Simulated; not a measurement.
# AlHO (singlet): one geometry, many settings at a displaced geometry (v1)

What do other methods and options give for AlHO (singlet) at this geometry, and how long do they take?

Program: an electronic-structure code, Gaussian basis. Level of theory: the settings change from run to run. These are calculated values, not measurements.

31 further runs of the same task are left out: 12 for a known fault of the program, 4 that didn't finish, 15 set aside as unsound or not needed.

**1. What is computed**

The geometry is a PBE0/def2-TZVP stationary point (not a proven minimum) with its atoms shifted at random (size 0.040 Å).

3 atoms, charge 0, spin multiplicity 1.

Atoms are counted from 1 here; the program's logs count them from 0.

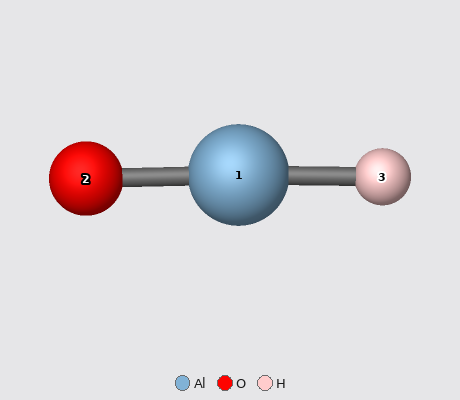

The geometry (aluminium light blue, oxygen red, hydrogen pink); atoms are numbered from 1 in the order of the file.

**2. NEVPT2(2,2)/cc-pVDZ**

Contents of in.yaml:

```yaml
crystal:
  periodic: [false, false, false]
  atoms:
    - {symbol: Al, position_ang: [-0.015433, -0.009008, 0.030111]}
    - {symbol: O, position_ang: [-0.016266, -0.025151, -1.574790]}
    - {symbol: H, position_ang: [0.031698, 0.034159, 1.544679]}
basis:
  gaussian: {orbitals: cc-pVDZ}
correlation: {method: sc_nevpt2, electrons: outside_noble_gas, active_space: {window: {electrons: 2, orbitals: 2}}}
```

The run is started by

```console
$ dft run in.yaml --threads 1 --pin off --events-out ev --progress --plain --max-ram 2393MiB
```

The program printed:

```text
Functional definition: HF
  name "HF"
  cite "Fock, Z. Phys. 61, 126 (1930) doi:10.1007/BF01340294"
  parent pbe
  exchange = exact_x
  correlation = 0
351 factors; integrals over basis functions are off by at most 1.1e-3 eV
mean field evaluation 1: about -8628.0676 eV, gradient 5.2e1 eV
mean field evaluation 2: about -8628.0705 eV, gradient 5.2e1 eV
mean field evaluation 4: about -8634.4956 eV, gradient 4.0e0 eV
mean field evaluation 8: about -8634.5691 eV, gradient 1.1e-3 eV
mean field -8634.56911478 eV, -317.3145622470 hartree, gradient 1.2e-6 eV, S^2 0.000000; 0 other end points of the search recorded, 0 dependent functions left out
reference -8634.56911478 eV, -317.3145622470 hartree; 11, 11 occupied and 26, 26 virtual orbitals, 351 factors
state -8635.19824311 eV, -317.3376822867 hartree
state -8635.19824311 eV, -317.3376822867 hartree; corrected -8641.84287352 eV, -317.5818679505 hartree
Total energy: -8641.84287352 eV, -317.5818679505 hartree
```

Run time: 0.4 s. Hardware: 1 thread of Arm Neoverse V2, shared host.

From the report: 4 determinants; active occupations 1.95, 0.05.

**3. CASSCF(10,7)/cc-pVDZ**

Contents of in.yaml:

```yaml
crystal:
  periodic: [false, false, false]
  atoms:
    - {symbol: Al, position_ang: [-0.015433, -0.009008, 0.030111]}
    - {symbol: O, position_ang: [-0.016266, -0.025151, -1.574790]}
    - {symbol: H, position_ang: [0.031698, 0.034159, 1.544679]}
basis:
  gaussian: {orbitals: cc-pVDZ, fitting: {mean_field: def2-universal-jkfit}}
correlation: {active_space: {window: {electrons: 10, orbitals: 7}}}
scf: {lower_state_search: full}
```

Same command.

The program printed:

```text
Functional definition: HF
  name "HF"
  cite "Fock, Z. Phys. 61, 126 (1930) doi:10.1007/BF01340294"
  parent pbe
  exchange = exact_x
  correlation = 0
223 factors; integrals over basis functions are off by at most 3.4e-1 eV
mean field evaluation 1: about -8628.0715 eV, gradient 5.2e1 eV
mean field evaluation 2: about -8622.1973 eV, gradient 7.6e1 eV
mean field evaluation 4: about -8634.5632 eV, gradient 7.1e-1 eV
mean field -8634.56813271 eV, -317.3145261568 hartree, gradient 8.4e-7 eV, S^2 0.000000; 0 other end points of the search recorded, 0 dependent functions left out
reference -8634.56813271 eV, -317.3145261568 hartree; 11, 11 occupied and 26, 26 virtual orbitals, 223 factors
state -8636.47101068 eV, -317.3844556324 hartree
Total energy: -8636.47101068 eV, -317.3844556324 hartree
```

Run time: 0.52 s. Hardware: 1 thread of Arm Neoverse V2, shared host.

From the report: 441 determinants; active occupations 2.00, 2.00, 2.00, 1.95, 1.95, 0.05, 0.05.

**4. CISDTQ/STO-3G**

Contents of in.yaml:

```yaml
crystal:
  periodic: [false, false, false]
  atoms:
    - {symbol: Al, position_ang: [-0.015433, -0.009008, 0.030111]}
    - {symbol: O, position_ang: [-0.016266, -0.025151, -1.574790]}
    - {symbol: H, position_ang: [0.031698, 0.034159, 1.544679]}
basis:
  gaussian: {orbitals: STO-3G}
correlation: {active_space: {ras: {orbitals: [5, 0, 4], electrons: 10, max_holes: 4, max_particles: 4}, fixed_orbitals: true}}
output: {forces: true}
```

Launched as before.

The program printed, shortened:

```text
Functional definition: HF
  name "HF"
  cite "Fock, Z. Phys. 61, 126 (1930) doi:10.1007/BF01340294"
  parent pbe
[...]
177 factors; integrals over basis functions are off by at most 2.6e-5 eV
[...]
mean field -8526.31064936 eV, -313.3361370231 hartree, gradient 3.0e-6 eV, S^2 0.000000; 0 other end points of the search recorded, 0 dependent functions left out
reference -8526.31064936 eV, -313.3361370231 hartree; 11, 11 occupied and 4, 4 virtual orbitals, 177 factors
state -8530.20173824 eV, -313.4791319018 hartree
[...]
Total energy: -8530.20173824 eV, -313.4791319018 hartree
Atom 0 at    -0.015433    -0.009008     0.030111 Å, force     0.025339     0.006541    -0.895884 eV/Å
Atom 1 at    -0.016266    -0.025151    -1.574790 Å, force    -0.008157     0.006292     1.150023 eV/Å
Atom 2 at     0.031698     0.034159     1.544679 Å, force    -0.017183    -0.012833    -0.254139 eV/Å
Dipole moment:    -0.006245    -0.000068     0.379261 e Å
```

Run time: 0.3 s. Hardware: 1 thread of Arm Neoverse V2, shared host.

From the report: 4,181 determinants.

**5. MRCISD+Q(4,6)/6-31G**

Contents of in.yaml:

```yaml
crystal:
  periodic: [false, false, false]
  atoms:
    - {symbol: Al, position_ang: [-0.015433, -0.009008, 0.030111]}
    - {symbol: O, position_ang: [-0.016266, -0.025151, -1.574790]}
    - {symbol: H, position_ang: [0.031698, 0.034159, 1.544679]}
basis:
  gaussian: {orbitals: 6-31G}
correlation: {method: fic_mrcisd_q, electrons: outside_noble_gas, active_space: {window: {electrons: 4, orbitals: 6}}}
```

Launched as before.

The program printed, shortened:

```text
Functional definition: HF
  name "HF"
  cite "Fock, Z. Phys. 61, 126 (1930) doi:10.1007/BF01340294"
  parent pbe
[...]
246 factors; integrals over basis functions are off by at most 1.1e-4 eV
[...]
mean field -8632.70149076 eV, -317.2459283301 hartree, gradient 1.9e-6 eV, S^2 0.000000; 0 other end points of the search recorded, 0 dependent functions left out
reference -8632.70149076 eV, -317.2459283301 hartree; 11, 11 occupied and 13, 13 virtual orbitals, 246 factors
state -8634.83329578 eV, -317.3242707197 hartree
contracted CI cycle   1: correlation 0.00000000 eV, 0.0000000000 hartree, residual 1.50e1 eV
contracted CI cycle   2: correlation -2.91106840 eV, -0.1069797906 hartree, residual 2.82e0 eV
contracted CI cycle   3: correlation -3.07774339 eV, -0.1131049835 hartree, residual 1.12e0 eV
contracted CI cycle   4: correlation -3.10315207 eV, -0.1140387352 hartree, residual 4.25e-1 eV
contracted CI cycle   5: correlation -3.10779173 eV, -0.1142092395 hartree, residual 1.99e-1 eV
contracted CI cycle   6: correlation -3.10860001 eV, -0.1142389432 hartree, residual 7.22e-2 eV
contracted CI cycle   7: correlation -3.10870675 eV, -0.1142428660 hartree, residual 2.47e-2 eV
contracted CI cycle   8: correlation -3.10871825 eV, -0.1142432885 hartree, residual 8.37e-3 eV
contracted CI cycle   9: correlation -3.10871971 eV, -0.1142433423 hartree, residual 2.87e-3 eV
contracted CI cycle  10: correlation -3.10871988 eV, -0.1142433483 hartree, residual 1.01e-3 eV
state -8634.83329578 eV, -317.3242707197 hartree; corrected -8638.15789854 eV, -317.4464476176 hartree
Total energy: -8638.15789854 eV, -317.4464476176 hartree
```

It took 1.3 s on 1 thread of Arm Neoverse V2, shared host.

From the report: 117 determinants; active occupations 1.92, 1.92, 0.07, 0.07, 0.00, 0.00.

**6. CASSCF(4,4)/6-31G**

in.yaml, as its differences from that of step 5:

```diff
@@ -8,2 +8,3 @@
   gaussian: {orbitals: 6-31G}
-correlation: {method: fic_mrcisd_q, electrons: outside_noble_gas, active_space: {window: {electrons: 4, orbitals: 6}}}
+correlation: {active_space: {window: {electrons: 4, orbitals: 4}, states: [{multiplicity: 1, weights: [0.5, 1]}, {multiplicity: 3, weights: [1]}]}}
+scf: {lower_state_search: off}
```

Launched as before.

The program printed, shortened:

```text
Functional definition: HF
  name "HF"
  cite "Fock, Z. Phys. 61, 126 (1930) doi:10.1007/BF01340294"
  parent pbe
[...]
443 factors; integrals over basis functions are off by at most 5.1e-8 eV
[...]
mean field -8632.70177641 eV, -317.2459388277 hartree, gradient 2.0e-6 eV, S^2 0.000000; 0 other end points of the search recorded, 0 dependent functions left out
reference -8632.70177641 eV, -317.2459388277 hartree; 11, 11 occupied and 13, 13 virtual orbitals, 443 factors
state -8633.71926996 eV, -317.2833310260 hartree
state -8630.00402889 eV, -317.1467984348 hartree
state -8630.70027217 eV, -317.1723849036 hartree
Total energy: -8631.02557442 eV, -317.1843395406 hartree
Checks for a lower state left out: stability, starts, cluster_reference, orbital_swaps, neighbouring_geometries, increment
```

Run time: 0.24 s. Hardware: 1 thread of Arm Neoverse V2, shared host.

From the report: 36 determinants; active occupations (of the averaged states) 1.58, 1.56, 0.84, 0.02.

**7. CCSDT(Q) on RHF/def2-SVP**

Contents of in.yaml:

```yaml
crystal:
  periodic: [false, false, false]
  atoms:
    - {symbol: Al, position_ang: [-0.015433, -0.009008, 0.030111]}
    - {symbol: O, position_ang: [-0.016266, -0.025151, -1.574790]}
    - {symbol: H, position_ang: [0.031698, 0.034159, 1.544679]}
basis:
  gaussian: {orbitals: def2-SVP}
magnetization: {spin_polarized: false}
hamiltonian: {pseudopotentials: {relativity: none}}
correlation: {method: ccsdt_q, electrons: outside_noble_gas}
```

The command is unchanged.

The program printed, shortened:

```text
Functional definition: HF
  name "HF"
  cite "Fock, Z. Phys. 61, 126 (1930) doi:10.1007/BF01340294"
  parent pbe
[...]
568 factors; integrals over basis functions are off by at most 1.2e-7 eV
[...]
mean field -8630.74889314 eV, -317.1741716910 hartree, gradient 2.0e-6 eV, S^2 0.000000; 0 other end points of the search recorded, 0 dependent functions left out
6 core orbitals not correlated: weight in the atoms' cores, before any rotation towards them, 1.000 or more for the frozen orbitals, at most 0.000 for the correlated occupied ones
reference -8630.74889314 eV, -317.1741716910 hartree; 5, 5 occupied and 26, 26 virtual orbitals, 568 factors
second order -7.26440709 eV of doubles, -0.00000000 eV of singles
cycle   1  -6.79187279 eV  change    4.7e-1 eV  update   1.8e-1
[...]
cycle  19  -7.64233236 eV  change    3.8e-7 eV  update   3.4e-7
perturbative correction -0.05537680 eV, -0.0020350599 hartree
Total energy: -8638.44660230 eV, -317.4570572850 hartree
```

It took 1.7 s on 1 thread of Arm Neoverse V2, shared host.

From the report: correlation -7.6977 eV; T1 0.037; largest double amplitude 0.08.

**8. CASSCF(14,7)/cc-pVDZ**

Contents of in.yaml:

```yaml
crystal:
  periodic: [false, false, false]
  atoms:
    - {symbol: Al, position_ang: [-0.015433, -0.009008, 0.030111]}
    - {symbol: O, position_ang: [-0.016266, -0.025151, -1.574790]}
    - {symbol: H, position_ang: [0.031698, 0.034159, 1.544679]}
basis:
  gaussian: {orbitals: cc-pVDZ}
hamiltonian: {pseudopotentials: {relativity: scalar}}
correlation: {active_space: {window: {electrons: 14, orbitals: 7}}}
accuracy: high
scf: {lower_state_search: off}
output: {forces: true}
```

The command is unchanged.

The program printed, shortened:

```text
Functional definition: HF
  name "HF"
  cite "Fock, Z. Phys. 61, 126 (1930) doi:10.1007/BF01340294"
  parent pbe
[...]
700 factors; integrals over basis functions are off by at most 3.4e-9 eV
[...]
mean field -8646.63775929 eV, -317.7580767525 hartree, gradient 3.0e-8 eV, S^2 0.000000; 0 other end points of the search recorded, 0 dependent functions left out
reference -8646.63775929 eV, -317.7580767525 hartree; 11, 11 occupied and 26, 26 virtual orbitals, 700 factors
state -8646.63775929 eV, -317.7580767525 hartree
[...]
Total energy: -8646.63775929 eV, -317.7580767525 hartree
Relativity: scalar
Atom 0 at    -0.015433    -0.009008     0.030111 Å, force     0.052059     0.019125    -1.257139 eV/Å
Atom 1 at    -0.016266    -0.025151    -1.574790 Å, force    -0.035768    -0.016169     0.552933 eV/Å
Atom 2 at     0.031698     0.034159     1.544679 Å, force    -0.016291    -0.002956     0.704206 eV/Å
Dipole moment:    -0.011733     0.004096     1.145924 e Å
Checks for a lower state left out: stability, starts, cluster_reference, orbital_swaps, neighbouring_geometries, increment
```

It took 0.48 s on 1 thread of Arm Neoverse V2, shared host.

From the report: 1 determinant; active occupations 2.00, 2.00, 2.00, 2.00, 2.00, 2.00, 2.00. With so small a space the active step adds no correlation: the energy is the mean field's.

**9. CCSD(T) on UHF/cc-pVDZ**

in.yaml, as its differences from that of step 8:

```diff
@@ -8,5 +8,4 @@
   gaussian: {orbitals: cc-pVDZ}
-hamiltonian: {pseudopotentials: {relativity: scalar}}
-correlation: {active_space: {window: {electrons: 14, orbitals: 7}}}
-accuracy: high
+magnetization: {spin_polarized: true, initial_magnetization: 0}
+correlation: {method: ccsd_t, electrons: outside_noble_gas}
 scf: {lower_state_search: off}
```

Same command.

The program printed, shortened:

```text
Functional definition: HF
  name "HF"
  cite "Fock, Z. Phys. 61, 126 (1930) doi:10.1007/BF01340294"
  parent pbe
[...]
351 factors; integrals over basis functions are off by at most 1.1e-3 eV
[...]
mean field -8634.56911478 eV, -317.3145622470 hartree, gradient 7.4e-7 eV, S^2 0.000000; 0 other end points of the search recorded, 0 dependent functions left out
6 core orbitals not correlated: weight in the atoms' cores, before any rotation towards them, 1.000 or more for the frozen orbitals, at most 0.000 for the correlated occupied ones
reference -8634.56911478 eV, -317.3145622470 hartree; 5, 5 occupied and 26, 26 virtual orbitals, 351 factors
second order -7.30253354 eV of doubles, -0.00000000 eV of singles
cycle   1  -6.81824145 eV  change    4.8e-1 eV  update   1.7e-1
[...]
cycle  15  -7.34781037 eV  change   -1.2e-6 eV  update   4.3e-7
perturbative correction -0.31069700 eV, -0.0114179043 hartree
[...]
Total energy: -8642.22762215 eV, -317.5960072018 hartree
Atom 0 at    -0.015433    -0.009008     0.030111 Å, force     0.024420     0.022672     0.816137 eV/Å
Atom 1 at    -0.016266    -0.025151    -1.574790 Å, force    -0.025922    -0.032354    -1.716717 eV/Å
Atom 2 at     0.031698     0.034159     1.544679 Å, force     0.001501     0.009682     0.900580 eV/Å
Dipole moment:    -0.007621     0.003607     0.841477 e Å
Checks for a lower state left out: starts, cluster_reference, orbital_swaps, neighbouring_geometries, increment
```

Wall time 1.2 s (1 thread of Arm Neoverse V2, shared host).

From the report: ⟨S²⟩ of the determinant 0.000 (pure singlet: 0.00); correlation -7.6585 eV; T1 0.037; largest double amplitude 0.05.

**10. CASCI(10,6)/6-31G***

Contents of in.yaml:

```yaml
crystal:
  periodic: [false, false, false]
  atoms:
    - {symbol: Al, position_ang: [-0.015433, -0.009008, 0.030111]}
    - {symbol: O, position_ang: [-0.016266, -0.025151, -1.574790]}
    - {symbol: H, position_ang: [0.031698, 0.034159, 1.544679]}
basis:
  gaussian: {orbitals: "6-31G*"}
correlation: {active_space: {window: {electrons: 10, orbitals: 6}, fixed_orbitals: true}}
scf: {lower_state_search: full}
```

The command is unchanged.

The program printed:

```text
Functional definition: HF
  name "HF"
  cite "Fock, Z. Phys. 61, 126 (1930) doi:10.1007/BF01340294"
  parent pbe
  exchange = exact_x
  correlation = 0
322 factors; integrals over basis functions are off by at most 8.3e-4 eV
mean field evaluation 1: about -8627.6583 eV, gradient 5.3e1 eV
mean field evaluation 2: about -8627.6660 eV, gradient 5.3e1 eV
mean field evaluation 4: about -8634.0684 eV, gradient 4.4e0 eV
mean field evaluation 8: about -8634.1437 eV, gradient 7.6e-4 eV
mean field -8634.14368425 eV, -317.2989279635 hartree, gradient 1.1e-6 eV, S^2 0.000000; 0 other end points of the search recorded, 0 dependent functions left out
reference -8634.14368425 eV, -317.2989279635 hartree; 11, 11 occupied and 25, 25 virtual orbitals, 322 factors
state -8634.23278514 eV, -317.3022023608 hartree
Total energy: -8634.23278514 eV, -317.3022023608 hartree
```

Run time: 0.12 s. Hardware: 1 thread of Arm Neoverse V2, shared host.

From the report: 26 determinants; active occupations 2.00, 2.00, 2.00, 2.00, 2.00, 0.01.

**11. The runs in one table**

```csv
level,correlated,functions,energy (eV),time
"NEVPT2(2,2)/cc-pVDZ",outside noble gas,37,-8641.8429,0.4 s
"CASSCF(10,7)/cc-pVDZ",,37,-8636.4710,0.52 s
CISDTQ/STO-3G,outside noble gas,15,-8530.2017,0.3 s
"MRCISD+Q(4,6)/6-31G",outside noble gas,24,-8638.1579,1.3 s
"CASSCF(4,4)/6-31G (mean of several states)",,24,-8631.0256,0.24 s
CCSDT(Q) on RHF/def2-SVP,outside noble gas,37,-8638.4466,1.7 s
"CASSCF(14,7)/cc-pVDZ (relativity set)",,37,-8646.6378,0.48 s
CCSD(T) on UHF/cc-pVDZ,outside noble gas,37,-8642.2276,1.2 s
"CASCI(10,6)/6-31G*",,36,-8634.2328,0.12 s
```

**12. Summary of results**

| quantity | value |
| --- | --- |
| runs | 9 |
| quickest | CASCI(10,6)/6-31G*, 0.12 s |
| slowest | CCSDT(Q) on RHF/def2-SVP, 1.7 s |

**Reading.** Total energies in different bases, with other cores or another treatment of relativity can't be set against each other. CCSDT(Q) on RHF/def2-SVP took 14 times as long as CASCI(10,6)/6-31G*; the jobs differ in more than the method.
